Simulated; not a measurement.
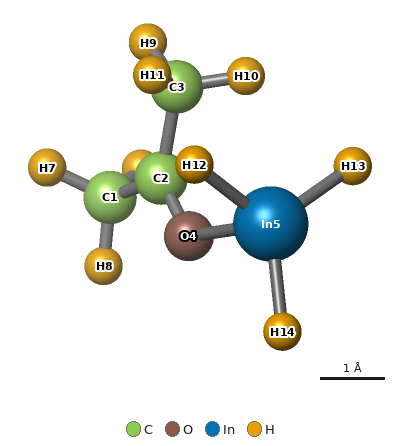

**Figure 1.** The structure as given in the input (ball-and-stick view, seen at a tilt; atoms are numbered from 1 in the order of the input). Sticks mark near contacts. Bond lengths as drawn: C–C 1.49 Å, C–H 1.09 Å, C–O 1.22 Å, H–In 1.72 to 1.74 Å and In–O 2.36 Å.

**Molecular dynamics of C₃H₉InO (part 1 of 3)**

System: C₃H₉InO, SMILES CC(C)=[O+][InH3-].
Method: UKS r2SCAN/def2-SVP.

The geometry comes from this level: PBE0-D4/def2-TZVP. Figures and captions count atoms from 1; the log counts them from 0 in places.

The program's output:
```
Functional definition: r2SCAN
  name "r2SCAN"
  cite "Furness, Kaplan, Ning, Perdew & Sun, J. Phys. Chem. Lett. 11, 8208 (2020) doi:10.1021/acs.jpclett.0c02405"
  cite "Furness, Kaplan, Ning, Perdew & Sun, J. Phys. Chem. Lett. 11, 9248 (2020) doi:10.1021/acs.jpclett.0c03077"
  parent r2scan
  parameter k0 = 0.174
  parameter k1 = 0.065
  parameter a1 = 4.9479
  exchange = r2scan_x(k0 = k0, k1 = k1, a1 = a1)
  correlation = r2scan_c
1455 factors; their error is unknown
mean field evaluation 1: about -10464.9269 eV, gradient 4.2e1 eV
mean field evaluation 2: about -10458.4423 eV, gradient 5.7e1 eV
mean field evaluation 4: about -10472.8426 eV, gradient 2.3e0 eV
mean field evaluation 8: about -10472.8831 eV, gradient 4.1e-2 eV
mean field evaluation 16: about -10472.8323 eV, gradient 7.3e-5 eV
mean field -10472.83234365 eV, -384.8694898885 hartree, gradient 1.5e-5 eV, S^2 0.000000; 0 other end points of the search recorded, 0 dependent functions left out
the calculation of the forces begins
reference -10472.83236445 eV, -384.8694906529 hartree; 28, 28 occupied and 99, 99 virtual orbitals, 1455 factors
md step     0: t =     0.00 fs  T =   300.0 K  F+E_penalty+E_count = -10472.83234365 eV  E_kin = 0.465336 eV  conserved = -10472.36700766 eV  (33 SCF iters)
these checks for a lower state are left out or cut short: starts, cluster_reference, orbital_swaps, neighbouring_geometries, increment
1455 factors; their error is unknown
mean field -10472.79517623 eV, -384.8681240108 hartree, gradient 2.1e-5 eV, S^2 0.000000; 0 other end points of the search recorded, 0 dependent functions left out
the calculation of the forces begins
reference -10472.79519701 eV, -384.8681247747 hartree; 28, 28 occupied and 99, 99 virtual orbitals, 1455 factors
md step     1: t =     1.00 fs  T =   278.2 K  F+E_penalty+E_count = -10472.79517623 eV  E_kin = 0.431506 eV  conserved = -10472.36367151 eV  (35 SCF iters)
[... from here on the SCF iterations and repeated set-up lines of each step are left out, up to the last step ...]
md step     2: t =     2.00 fs  T =   231.4 K  F+E_penalty+E_count = -10472.71806306 eV  E_kin = 0.358912 eV  conserved = -10472.35915846 eV  (35 SCF iters)
md step     3: t =     3.00 fs  T =   199.0 K  F+E_penalty+E_count = -10472.66705506 eV  E_kin = 0.308657 eV  conserved = -10472.35842682 eV  (35 SCF iters)
md step     4: t =     4.00 fs  T =   190.3 K  F+E_penalty+E_count = -10472.65568227 eV  E_kin = 0.295254 eV  conserved = -10472.36049517 eV  (35 SCF iters)
md step     5: t =     5.00 fs  T =   187.9 K  F+E_penalty+E_count = -10472.65381799 eV  E_kin = 0.291454 eV  conserved = -10472.36248965 eV  (35 SCF iters)
md step     6: t =     6.00 fs  T =   172.9 K  F+E_penalty+E_count = -10472.63080504 eV  E_kin = 0.268178 eV  conserved = -10472.36283037 eV  (35 SCF iters)
md step     7: t =     7.00 fs  T =   145.1 K  F+E_penalty+E_count = -10472.58490084 eV  E_kin = 0.225086 eV  conserved = -10472.36010702 eV  (36 SCF iters)
md step     8: t =     8.00 fs  T =   131.2 K  F+E_penalty+E_count = -10472.55995142 eV  E_kin = 0.203531 eV  conserved = -10472.35681189 eV  (35 SCF iters)
md step     9: t =     9.00 fs  T =   156.0 K  F+E_penalty+E_count = -10472.60097776 eV  E_kin = 0.242020 eV  conserved = -10472.35947763 eV  (35 SCF iters)
md step    10: t =    10.00 fs  T =   196.4 K  F+E_penalty+E_count = -10472.66893862 eV  E_kin = 0.304669 eV  conserved = -10472.36497404 eV  (35 SCF iters)
md step    11: t =    11.00 fs  T =   206.9 K  F+E_penalty+E_count = -10472.68511737 eV  E_kin = 0.321004 eV  conserved = -10472.36504977 eV  (36 SCF iters)
md step    12: t =    12.00 fs  T =   183.8 K  F+E_penalty+E_count = -10472.64464612 eV  E_kin = 0.285025 eV  conserved = -10472.36080197 eV  (33 SCF iters)
md step    13: t =    13.00 fs  T =   160.9 K  F+E_penalty+E_count = -10472.60676158 eV  E_kin = 0.249640 eV  conserved = -10472.35853962 eV  (36 SCF iters)
md step    14: t =    14.00 fs  T =   159.6 K  F+E_penalty+E_count = -10472.60595716 eV  E_kin = 0.247602 eV  conserved = -10472.36001680 eV  (36 SCF iters)
md step    15: t =    15.00 fs  T =   169.3 K  F+E_penalty+E_count = -10472.62266878 eV  E_kin = 0.262528 eV  conserved = -10472.36207584 eV  (36 SCF iters)
md step    16: t =    16.00 fs  T =   170.4 K  F+E_penalty+E_count = -10472.62495130 eV  E_kin = 0.264323 eV  conserved = -10472.36287000 eV  (36 SCF iters)
md step    17: t =    17.00 fs  T =   155.5 K  F+E_penalty+E_count = -10472.60045832 eV  E_kin = 0.241174 eV  conserved = -10472.36184169 eV  (36 SCF iters)
md step    18: t =    18.00 fs  T =   136.6 K  F+E_penalty+E_count = -10472.56784224 eV  E_kin = 0.211851 eV  conserved = -10472.35885375 eV  (34 SCF iters)
md step    19: t =    19.00 fs  T =   139.5 K  F+E_penalty+E_count = -10472.57121013 eV  E_kin = 0.216363 eV  conserved = -10472.35802304 eV  (37 SCF iters)
md step    20: t =    20.00 fs  T =   168.4 K  F+E_penalty+E_count = -10472.61976984 eV  E_kin = 0.261172 eV  conserved = -10472.36214818 eV  (36 SCF iters)
md step    21: t =    21.00 fs  T =   190.1 K  F+E_penalty+E_count = -10472.65569712 eV  E_kin = 0.294873 eV  conserved = -10472.36483599 eV  (36 SCF iters)
md step    22: t =    22.00 fs  T =   181.9 K  F+E_penalty+E_count = -10472.63993378 eV  E_kin = 0.282208 eV  conserved = -10472.36223962 eV  (35 SCF iters)
md step    23: t =    23.00 fs  T =   163.3 K  F+E_penalty+E_count = -10472.60722801 eV  E_kin = 0.253342 eV  conserved = -10472.35888736 eV  (35 SCF iters)
md step    24: t =    24.00 fs  T =   162.3 K  F+E_penalty+E_count = -10472.60549093 eV  E_kin = 0.251802 eV  conserved = -10472.35917390 eV  (35 SCF iters)
md step    25: t =    25.00 fs  T =   178.4 K  F+E_penalty+E_count = -10472.63222739 eV  E_kin = 0.276693 eV  conserved = -10472.36155089 eV  (36 SCF iters)
md step    26: t =    26.00 fs  T =   190.8 K  F+E_penalty+E_count = -10472.65235034 eV  E_kin = 0.296010 eV  conserved = -10472.36295729 eV  (35 SCF iters)
md step    27: t =    27.00 fs  T =   185.2 K  F+E_penalty+E_count = -10472.64277880 eV  E_kin = 0.287204 eV  conserved = -10472.36282620 eV  (36 SCF iters)
md step    28: t =    28.00 fs  T =   163.7 K  F+E_penalty+E_count = -10472.60687308 eV  E_kin = 0.253898 eV  conserved = -10472.36083635 eV  (33 SCF iters)
md step    29: t =    29.00 fs  T =   147.0 K  F+E_penalty+E_count = -10472.57769920 eV  E_kin = 0.228007 eV  conserved = -10472.35812050 eV  (35 SCF iters)
these checks for a lower state are left out or cut short: starts, cluster_reference, orbital_swaps, neighbouring_geometries, increment
1455 factors; their error is unknown
mean field -10472.59378201 eV, -384.8607229099 hartree, gradient 2.4e-5 eV, S^2 0.000000; 0 other end points of the search recorded, 0 dependent functions left out
the calculation of the forces begins
reference -10472.59380283 eV, -384.8607236750 hartree; 28, 28 occupied and 99, 99 virtual orbitals, 1455 factors
1455 factors; their error is unknown
mean field evaluation 256: about -10472.6453 eV, gradient 2.7e-1 eV
mean field -10472.59378201 eV, -384.8607229098 hartree, gradient 2.6e-5 eV, S^2 0.000000; 1 other end points of the search recorded, 0 dependent functions left out
the calculation of the forces begins
reference -10472.59380283 eV, -384.8607236750 hartree; 28, 28 occupied and 99, 99 virtual orbitals, 1455 factors
md step    30: t =    30.00 fs  T =   157.0 K  F+E_penalty+E_count = -10472.59378201 eV  E_kin = 0.243468 eV  conserved = -10472.35932265 eV  (35 SCF iters)
```

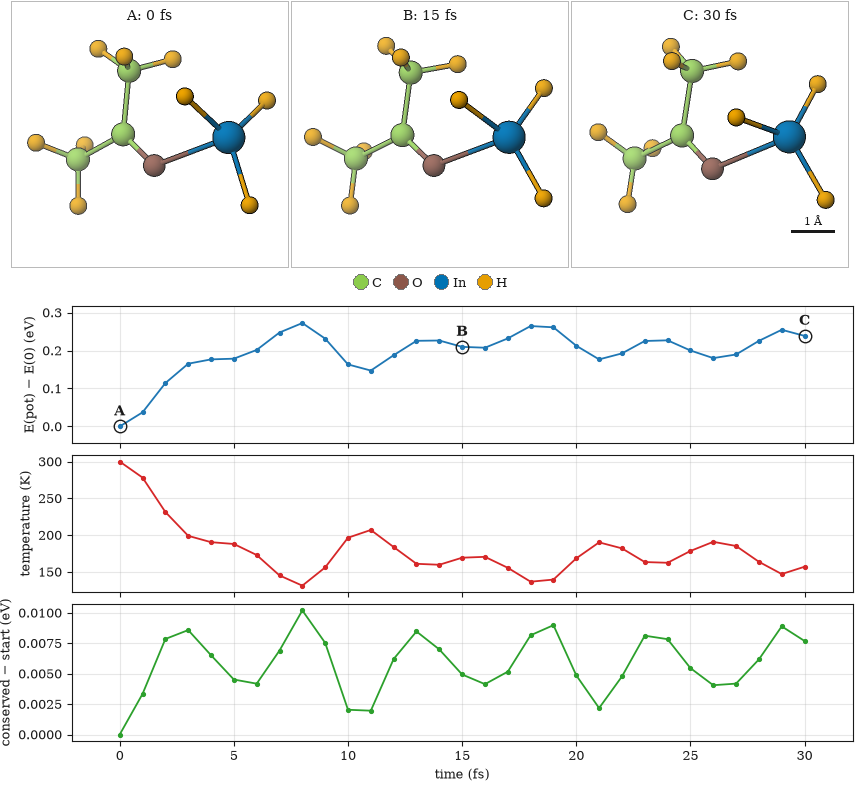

**Figure 2.** Frames of the molecular dynamics (ball-and-stick, seen at a tilt) above the curves, on which the letters mark them. The trajectory kept here has 31 frames over 30 fs. The temperature starts at 300 K, ranges from 131 to 300 K and averages 166 K over the second half. The potential energy ends 0.239 eV above its first value. The conserved quantity stays within 0.01 eV. After an unweighted best fit of the last frame on the first, the root-mean-square displacement is 0.29 Å.

```
Total energy: -10472.59380283 eV, -384.8607236750 hartree
Atom 0 at    -1.773934     0.902187     0.996387 Å, force     1.681409     1.298874    -1.834216 eV/Å
Atom 1 at    -0.574644     0.297777     0.296716 Å, force     0.250359    -0.267064    -0.632246 eV/Å
Atom 2 at     0.749099     0.143205     1.044625 Å, force    -1.178628     1.012171    -0.064489 eV/Å
Atom 3 at    -0.669199    -0.088060    -0.876835 Å, force     0.251803     0.266728     0.598808 eV/Å
Atom 4 at     1.182007    -1.120885    -2.102720 Å, force    -0.212004    -0.209669     0.386345 eV/Å
Atom 5 at    -1.433038     1.989902     1.093008 Å, force    -0.901747    -0.865162    -0.161010 eV/Å
Atom 6 at    -1.816151     0.539247     1.982208 Å, force    -0.366569    -0.688023     1.756747 eV/Å
Atom 7 at    -2.681102     0.735921     0.395787 Å, force     0.076911     0.311188     0.215327 eV/Å
Atom 8 at     0.796047     0.753639     1.964607 Å, force    -0.052461    -0.177250    -0.120457 eV/Å
Atom 9 at     1.596661     0.373856     0.383866 Å, force    -0.014257    -0.197047    -0.010380 eV/Å
Atom 10 at     0.731884    -0.909374     1.303145 Å, force     0.442928    -0.679608     0.262956 eV/Å
Atom 11 at     0.881037    -2.606969    -1.191706 Å, force     0.173876     0.235403    -0.136249 eV/Å
Atom 12 at     2.440873    -0.030031    -1.561104 Å, force    -0.036071    -0.081841    -0.047128 eV/Å
Atom 13 at     0.587352    -0.971114    -3.699639 Å, force    -0.115549     0.041299    -0.214008 eV/Å
Dipole moment:    -0.324421     0.464018     0.942733 e Å
```

Trajectory as extended XYZ (Å, eV, eV/Å), 31 frames, from step=0 to step=30:
```
14
Properties=species:S:1:pos:R:3:forces:R:3 step=0 time_fs=0.0 energy=-10472.83234 temperature=300.0
C    -1.7340    0.9087    0.9147    0.0825  -0.0383  -0.0277
C    -0.5335    0.2813    0.2897    0.0163   0.1540   0.4715
C     0.7016    0.1285    1.1161   -0.1602   0.0556   0.0016
O    -0.5733   -0.0938   -0.8708   -0.0054  -0.2442  -0.7311
In    1.1664   -1.1174   -2.1019   -0.0153   0.0030  -0.0083
H    -1.4765    1.9111    1.2701    0.0540   0.2678   0.1119
H    -2.0266    0.3323    1.7975   -0.0868  -0.1363   0.2471
H    -2.5586    0.9595    0.2071   -0.2394   0.0120  -0.2141
H     0.5806    0.5088    2.1288   -0.0054   0.1044   0.3066
H     1.5251    0.6473    0.6167    0.2448   0.1223  -0.1418
H     0.9779   -0.9295    1.1433    0.1014  -0.2914  -0.0036
H     1.3498   -2.4562   -1.0049    0.0064  -0.0465   0.0347
H     2.2847    0.2003   -1.8964    0.0379   0.0442   0.0044
H     0.3035   -1.3099   -3.5812   -0.0307  -0.0066  -0.0512
14
Properties=species:S:1:pos:R:3:forces:R:3 step=1 time_fs=1.0 energy=-10472.79518 temperature=278.2
C    -1.7369    0.9156    0.9211    0.0242  -1.4743   0.5323
C    -0.5357    0.2843    0.2904    0.0128   0.0290   0.4577
C     0.6996    0.1266    1.1117    0.0390  -0.3092  -0.2836
O    -0.5722   -0.0962   -0.8709   -0.1124  -0.1322  -0.5726
In    1.1667   -1.1176   -2.1018   -0.0635   0.0812  -0.2269
H    -1.4787    1.8998    1.2640    0.1451   0.9584   0.3307
H    -2.0268    0.3162    1.8340    0.1750   0.4622  -0.6690
H    -2.5433    0.9323    0.2017   -0.5283   0.1271  -0.2712
H     0.5908    0.5291    2.1098   -0.0310   0.1174   0.5679
H     1.5109    0.6516    0.5933    0.2554  -0.0141  -0.0935
H     0.9695   -0.9492    1.1417    0.0235   0.2495   0.0084
H     1.3442   -2.4435   -1.0037   -0.0028  -0.1495   0.0875
H     2.3048    0.1856   -1.8818    0.0030   0.0404  -0.0109
H     0.3178   -1.2965   -3.6116    0.0600   0.0139   0.1431
14
Properties=species:S:1:pos:R:3:forces:R:3 step=2 time_fs=2.0 energy=-10472.71806 temperature=231.4
C    -1.7398    0.9212    0.9279   -0.0481  -2.3591   0.7342
C    -0.5379    0.2873    0.2914    0.0154  -0.1075   0.3850
C     0.6976    0.1244    1.1071    0.2436  -0.4580  -0.3925
O    -0.5711   -0.0986   -0.8714   -0.2156  -0.0047  -0.3700
In    1.1670   -1.1177   -2.1018   -0.0910   0.1578  -0.4182
H    -1.4794    1.8976    1.2611    0.1604   1.3218   0.4266
H    -2.0253    0.3046    1.8641    0.3192   0.8475  -1.2467
H    -2.5331    0.9062    0.1937   -0.6199   0.2311  -0.1734
H     0.6008    0.5506    2.0962   -0.0279   0.0541   0.6124
H     1.4992    0.6558    0.5691    0.2033  -0.1787  -0.0012
H     0.9612   -0.9665    1.1402   -0.0253   0.6756   0.0198
H     1.3386   -2.4322   -1.0016   -0.0129  -0.2391   0.1318
H     2.3248    0.1714   -1.8672   -0.0358   0.0313  -0.0266
H     0.3327   -1.2830   -3.6406    0.1346   0.0280   0.3188
14
Properties=species:S:1:pos:R:3:forces:R:3 step=3 time_fs=3.0 energy=-10472.66705 temperature=199.0
C    -1.7428    0.9250    0.9353   -0.0769  -2.4659   0.6385
C    -0.5400    0.2902    0.2927    0.0191  -0.2423   0.2611
C     0.6958    0.1218    1.1021    0.3983  -0.3197  -0.2932
O    -0.5701   -0.1010   -0.8722   -0.3118   0.1311  -0.1414
In    1.1674   -1.1179   -2.1018   -0.0937   0.2207  -0.5612
H    -1.4787    1.9081    1.2622    0.0491   1.1385   0.3297
H    -2.0208    0.3010    1.8823    0.3513   0.9979  -1.4604
H    -2.5289    0.8824    0.1841   -0.5210   0.3344   0.0727
H     0.6104    0.5725    2.0885   -0.0023  -0.0966   0.4323
H     1.4894    0.6583    0.5448    0.1302  -0.3357   0.1095
H     0.9527   -0.9773    1.1389   -0.0287   0.8879   0.0329
H     1.3329   -2.4232   -0.9983   -0.0245  -0.3047   0.1592
H     2.3445    0.1575   -1.8529   -0.0758   0.0194  -0.0411
H     0.3488   -1.2691   -3.6666    0.1868   0.0350   0.4614
14
Properties=species:S:1:pos:R:3:forces:R:3 step=4 time_fs=4.0 energy=-10472.65568 temperature=190.3
C    -1.7458    0.9268    0.9432   -0.0158  -1.9080   0.2969
C    -0.5421    0.2930    0.2943    0.0190  -0.3634   0.1016
C     0.6944    0.1190    1.0970    0.4733   0.0673  -0.0565
O    -0.5694   -0.1033   -0.8730   -0.3989   0.2673   0.0940
In    1.1677   -1.1180   -2.1019   -0.0715   0.2592  -0.6426
H    -1.4774    1.9295    1.2666   -0.1533   0.5147   0.0910
H    -2.0129    0.3071    1.8865    0.2854   0.9203  -1.3241
H    -2.5296    0.8618    0.1751   -0.3198   0.4345   0.3840
H     0.6201    0.5935    2.0850    0.0296  -0.2971   0.1252
H     1.4808    0.6576    0.5215    0.0763  -0.4521   0.2085
H     0.9440   -0.9797    1.1379    0.0141   0.8530   0.0498
H     1.3270   -2.4171   -0.9935   -0.0380  -0.3382   0.1631
H     2.3635    0.1437   -1.8390   -0.1143   0.0072  -0.0532
H     0.3668   -1.2550   -3.6881    0.2139   0.0351   0.5623
```

Cost: the run behind this (14 atoms in its input) took 2.1 min of wall time on 4 threads of Arm Neoverse V2. Launch command: `dft run in.yaml --threads 4 --pin off --events-out ev --progress --plain --max-ram 11315MiB`. The host was shared, and the program was a development build.
